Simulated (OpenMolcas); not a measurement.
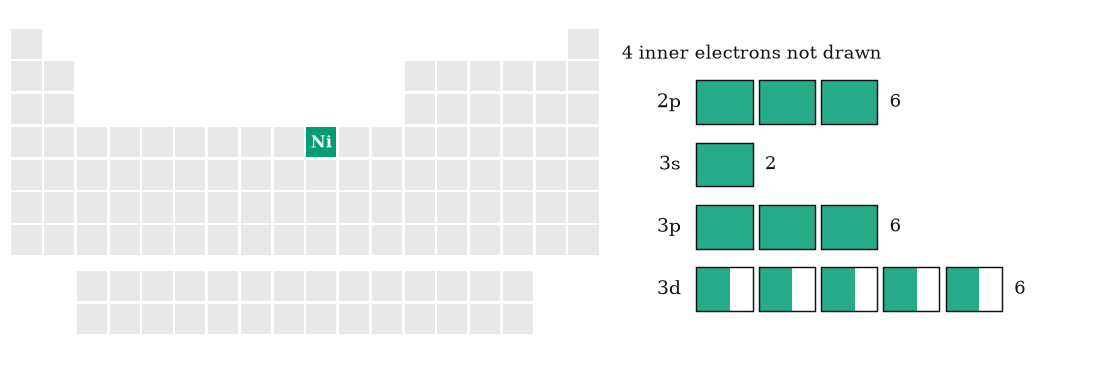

Left, the place of nickel in the periodic table; right, the outer shells of the leading configuration of the lowest level: a box for each of the 2l + 1 orbitals, shaded by the share of the shell that is filled, with the electron count at the right.

Run report: Ni⁴⁺, multiconfigurational calculation

Ni⁴⁺, among 6 point charges of −1 e at 1.88 Å, tetragonal octahedron (D4h), axial distortion 1.04, whose field is part of the energies. Computed at this level: state-averaged SS-CASPT2, IPEA shift 0.25, imaginary shift 0.1 hartree, closed shells 3s 3p correlated, active space 6 electrons in the shell 3d, basis ANO-RCC-VTZP, DKH2 scalar Hamiltonian, spin-orbit coupling by RASSI with atomic mean-field integrals (OpenMolcas).

## Input file
```
&GATEWAY
Coord
1

Ni 0.0 0.0 0.0
Basis=ANO-RCC-VTZP
Group=XYZ
NoMove
AngMom=0.0 0.0 0.0
AMFI
XField
3 Angstrom 0
1.880000 0.000000 0.000000 -1.000000
0.000000 1.880000 0.000000 -1.000000
0.000000 0.000000 1.955200 -1.000000
&SEWARD
&RASSCF
FileOrb=start.orb
Symmetry=1
Spin=5
nActEl=6 0 0
Inactive=3 6
Ras2=5 0
CIRoot=5 5 1
SDav=5
CIMx=300
Iter=120 100
PrWF=0.3
OrbListing=Nothing
MaxOrb=0
>>> COPY $Project.JobIph JOB001
&RASSCF
FileOrb=start.orb
Symmetry=1
Spin=3
nActEl=6 0 0
Inactive=3 6
Ras2=5 0
CIRoot=45 45 1
SDav=45
CIMx=300
Iter=120 100
PrWF=0.3
OrbListing=Nothing
MaxOrb=0
>>> COPY $Project.JobIph JOB002
&RASSCF
FileOrb=start.orb
Symmetry=1
Spin=1
nActEl=6 0 0
Inactive=3 6
Ras2=5 0
CIRoot=50 50 1
SDav=50
CIMx=300
Iter=120 100
PrWF=0.3
OrbListing=Nothing
MaxOrb=0
>>> COPY $Project.JobIph JOB003
&RASSI
NrOfJobIphs=3 5 45 50
1 2 3 4 5
1 2 3 4 5 6 7 8 9 10 11 12 13 14 15 16 17 18 19 20 21 22 23 24 25 26 27
28 29 30 31 32 33 34 35 36 37 38 39 40 41 42 43 44 45
1 2 3 4 5 6 7 8 9 10 11 12 13 14 15 16 17 18 19 20 21 22 23 24 25 26 27
28 29 30 31 32 33 34 35 36 37 38 39 40 41 42 43 44 45 46 47 48 49 50
IphNames
JOB001
JOB002
JOB003
EJob
SpinOrbit
DIPRint=1.0
SOCoupling=1000.0
Subsets=2
Property=9
'ANGMOM' 1 'ANGMOM' 2 'ANGMOM' 3 'MLTPL  1' 1 'MLTPL  1' 2 'MLTPL  1' 3
'AMFI' 1 'AMFI' 2 'AMFI' 3
SOProperty=3
'ANGMOM' 1 'ANGMOM' 2 'ANGMOM' 3
>>> COPY JOB001 $Project.JobIph
&CASPT2
Multistate=5 1 2 3 4 5
NoMult
Frozen=2 3
IPEA=0.25
Imaginary=0.1
MaxIter=60
WThr=0.0 0.3 0.05
PrWF=0.5
NoMix
>>> COPY JOB002 $Project.JobIph
&CASPT2
Multistate=45 1 2 3 4 5 6 7 8 9 10 11 12 13 14 15 16 17 18 19 20 21 22
23 24 25 26 27 28 29 30 31 32 33 34 35 36 37 38 39 40 41 42 43 44 45
NoMult
Frozen=2 3
IPEA=0.25
Imaginary=0.1
MaxIter=60
WThr=0.0 0.3 0.05
PrWF=0.5
NoMix
>>> COPY JOB003 $Project.JobIph
&CASPT2
Multistate=50 1 2 3 4 5 6 7 8 9 10 11 12 13 14 15 16 17 18 19 20 21 22
23 24 25 26 27 28 29 30 31 32 33 34 35 36 37 38 39 40 41 42 43 44 45 46
47 48 49 50
NoMult
Frozen=2 3
IPEA=0.25
Imaginary=0.1
MaxIter=60
WThr=0.0 0.3 0.05
PrWF=0.5
NoMix
```

The file start.orb holds starting orbitals from an earlier step. A driver script formed the levels outside the program, from RASSI's spin-orbit matrix and the CASPT2 energies (for multi-state variants, the effective Hamiltonian), averaged over the components of each term or state. The log and the time are those of the CASPT2 step.

Command:
```bash
OMP_NUM_THREADS=1 MOLCAS_MEM=1689 MOLCAS_PROJECT=a pymolcas a.inp > a.log  # once for each step of the input, in one work folder
```

## Output (extracts)
```
--- CASPT2 ---
Orbital specifications:
      -----------------------

      Symmetry species                           1   2
                                                ag  au
      Frozen orbitals                            2   3
      Inactive orbitals                          1   3
      Active orbitals                            5   0
      Secondary orbitals                        22  23
      Deleted orbitals                           0   0
      Number of basis functions                 30  29
Type of calculation                        SS-CASPT2
      Fock operator                              state-specific
      IPEA shift                                 0.25
      Real shift                                 0.00
      Imaginary shift                            0.10
      The input orbitals will be transformed to quasi-canonical
Reference energy:       -1521.7337212658
      E2 (Non-variational):      -0.4566785313
      Shift correction:          -0.0000454372
      E2 (Variational):          -0.4567239684
      Total energy:           -1522.1904452343
      Residual norm:              0.0000003864
      Reference weight:           0.96099
      Contributions to the CASPT2 correlation energy
      Active & Virtual Only:         -0.1241360442
      One Inactive Excited:          -0.2337137657
      Two Inactive Excited:          -0.0988287214
Reference energy:       -1521.7337212658
      E2 (Non-variational):      -0.4566803213
      Shift correction:          -0.0000454405
      E2 (Variational):          -0.4567257618
      Total energy:           -1522.1904470276
      Residual norm:              0.0000003864
      Reference weight:           0.96098
      Contributions to the CASPT2 correlation energy
      Active & Virtual Only:         -0.1241264528
      One Inactive Excited:          -0.2337141170
      Two Inactive Excited:          -0.0988397515
::    CASPT2 Root  1     Total energy:  -1522.19044523
::    CASPT2 Root  2     Total energy:  -1522.19044703
::    CASPT2 Root  3     Total energy:  -1522.18838167
::    CASPT2 Root  4     Total energy:  -1522.18553256
::    CASPT2 Root  5     Total energy:  -1522.18275340
--- CASPT2 ---
Orbital specifications:
      -----------------------

      Symmetry species                           1   2
                                                ag  au
      Frozen orbitals                            2   3
      Inactive orbitals                          1   3
      Active orbitals                            5   0
      Secondary orbitals                        22  23
      Deleted orbitals                           0   0
      Number of basis functions                 30  29
Type of calculation                        SS-CASPT2
      Fock operator                              state-specific
      IPEA shift                                 0.25
      Real shift                                 0.00
      Imaginary shift                            0.10
      The input orbitals will be transformed to quasi-canonical
Reference energy:       -1521.6017717101
      E2 (Non-variational):      -0.4638905261
      Shift correction:          -0.0000447925
      E2 (Variational):          -0.4639353186
      Total energy:           -1522.0657070287
      Residual norm:              0.0000001354
      Reference weight:           0.96055
      Contributions to the CASPT2 correlation energy
      Active & Virtual Only:         -0.1257476318
      One Inactive Excited:          -0.2454694737
      Two Inactive Excited:          -0.0926734206
Reference energy:       -1521.6017717101
      E2 (Non-variational):      -0.4638905255
      Shift correction:          -0.0000447925
      E2 (Variational):          -0.4639353180
      Total energy:           -1522.0657070281
      Residual norm:              0.0000001354
      Reference weight:           0.96055
      Contributions to the CASPT2 correlation energy
      Active & Virtual Only:         -0.1257476315
      One Inactive Excited:          -0.2454694735
      Two Inactive Excited:          -0.0926734205
::    CASPT2 Root  1     Total energy:  -1522.06570703
::    CASPT2 Root  2     Total energy:  -1522.06570703
::    CASPT2 Root  3     Total energy:  -1522.06505822
::    CASPT2 Root  4     Total energy:  -1522.06413477
::    CASPT2 Root  5     Total energy:  -1522.06413478
::    CASPT2 Root  6     Total energy:  -1522.06434380
::    CASPT2 Root  7     Total energy:  -1522.06263557
::    CASPT2 Root  8     Total energy:  -1522.06155667
::    CASPT2 Root  9     Total energy:  -1522.06218981
::    CASPT2 Root 10     Total energy:  -1522.06218981
::    CASPT2 Root 11     Total energy:  -1522.06104438
::    CASPT2 Root 12     Total energy:  -1522.06470277
::    CASPT2 Root 13     Total energy:  -1522.06470277
::    CASPT2 Root 14     Total energy:  -1522.06468162
::    CASPT2 Root 15     Total energy:  -1522.05347903
::    CASPT2 Root 16     Total energy:  -1522.05333408
::    CASPT2 Root 17     Total energy:  -1522.05333408
::    CASPT2 Root 18     Total energy:  -1522.05390854
::    CASPT2 Root 19     Total energy:  -1522.05298120
::    CASPT2 Root 20     Total energy:  -1522.05298121
::    CASPT2 Root 21     Total energy:  -1522.05206558
::    CASPT2 Root 22     Total energy:  -1522.03831347
::    CASPT2 Root 23     Total energy:  -1522.03818542
::    CASPT2 Root 24     Total energy:  -1522.03818542
::    CASPT2 Root 25     Total energy:  -1522.03510477
::    CASPT2 Root 26     Total energy:  -1522.03465822
::    CASPT2 Root 27     Total energy:  -1522.03336728
::    CASPT2 Root 28     Total energy:  -1522.03336728
::    CASPT2 Root 29     Total energy:  -1522.03382594
::    CASPT2 Root 30     Total energy:  -1522.03234169
--- CASPT2 ---
Orbital specifications:
      -----------------------

      Symmetry species                           1   2
                                                ag  au
      Frozen orbitals                            2   3
      Inactive orbitals                          1   3
      Active orbitals                            5   0
      Secondary orbitals                        22  23
      Deleted orbitals                           0   0
      Number of basis functions                 30  29
Type of calculation                        SS-CASPT2
      Fock operator                              state-specific
      IPEA shift                                 0.25
      Real shift                                 0.00
      Imaginary shift                            0.10
      The input orbitals will be transformed to quasi-canonical
Reference energy:       -1521.5379426955
      E2 (Non-variational):      -0.4622244633
      Shift correction:          -0.0000426010
      E2 (Variational):          -0.4622670643
      Total energy:           -1522.0002097598
      Residual norm:              0.0000000783
      Reference weight:           0.96135
      Contributions to the CASPT2 correlation energy
      Active & Virtual Only:         -0.1253195179
      One Inactive Excited:          -0.2457549720
      Two Inactive Excited:          -0.0911499734
Reference energy:       -1521.5362386916
      E2 (Non-variational):      -0.4643200148
      Shift correction:          -0.0000436810
      E2 (Variational):          -0.4643636958
      Total energy:           -1522.0006023873
      Residual norm:              0.0000000932
      Reference weight:           0.96089
      Contributions to the CASPT2 correlation energy
      Active & Virtual Only:         -0.1257641897
      One Inactive Excited:          -0.2485010265
      Two Inactive Excited:          -0.0900547986
::    CASPT2 Root  1     Total energy:  -1522.00020976
::    CASPT2 Root  2     Total energy:  -1522.00060239
::    CASPT2 Root  3     Total energy:  -1522.00060239
::    CASPT2 Root  4     Total energy:  -1522.00028021
::    CASPT2 Root  5     Total energy:  -1522.00038582
::    CASPT2 Root  6     Total energy:  -1522.00038582
::    CASPT2 Root  7     Total energy:  -1521.99991760
::    CASPT2 Root  8     Total energy:  -1521.99739398
::    CASPT2 Root  9     Total energy:  -1521.99711886
::    CASPT2 Root 10     Total energy:  -1521.99764334
::    CASPT2 Root 11     Total energy:  -1521.99541416
::    CASPT2 Root 12     Total energy:  -1521.99541416
::    CASPT2 Root 13     Total energy:  -1521.99605426
::    CASPT2 Root 14     Total energy:  -1521.99802866
::    CASPT2 Root 15     Total energy:  -1521.99764044
::    CASPT2 Root 16     Total energy:  -1521.99764044
::    CASPT2 Root 17     Total energy:  -1521.99699241
::    CASPT2 Root 18     Total energy:  -1521.99574453
::    CASPT2 Root 19     Total energy:  -1521.99530901
::    CASPT2 Root 20     Total energy:  -1521.98927272
::    CASPT2 Root 21     Total energy:  -1521.98908598
::    CASPT2 Root 22     Total energy:  -1521.98908598
::    CASPT2 Root 23     Total energy:  -1521.97021745
::    CASPT2 Root 24     Total energy:  -1521.96755753
::    CASPT2 Root 25     Total energy:  -1521.96624262
::    CASPT2 Root 26     Total energy:  -1521.96624263
::    CASPT2 Root 27     Total energy:  -1521.96161972
::    CASPT2 Root 28     Total energy:  -1521.96026821
::    CASPT2 Root 29     Total energy:  -1521.92311526
::    CASPT2 Root 30     Total energy:  -1521.92311526
```

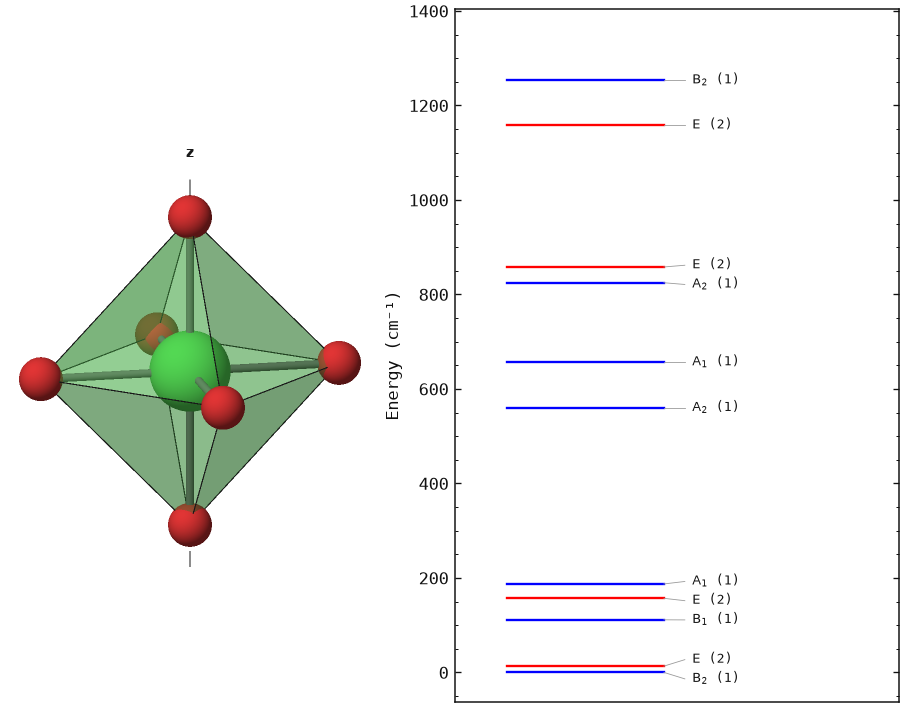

Ni⁴⁺ (3d⁶) among 6 point charges of −1 e at 1.88 Å, arranged as: tetragonal octahedron (D4h), axial distortion 1.04, with its levels. Labels give the representation in O, Td, D4 or D3 as the site allows (double group for half-integer spin) where it could be assigned and, in brackets, the degeneracy; spin-free states, where drawn, share the zero of the spin-orbit levels. The ground level is B₂, non-degenerate, 100 % from states of spin multiplicity 5. The next level lies at 13 cm⁻¹ (E).

## Summary

| quantity | value |
| --- | --- |
| outcome | converged |
| energy of the lowest spin-free term | −1522.19045 hartree |
| energy of the lowest spin-orbit level | −1522.19352 hartree |
| CASPT2 correlation energy | −0.4567 hartree |
| largest spread among components of a term | 0.4 cm⁻¹ |
| lowest reference weight | 0.950 |
| hardware | 1 thread of Arm Neoverse V1, 24 GiB of memory available, shared host |
| wall time | 13 s |

## Notes

To bear in mind: point charges lack covalency, field too small at true ligand charges; small active space favours high spin, ground spin may be wrong.
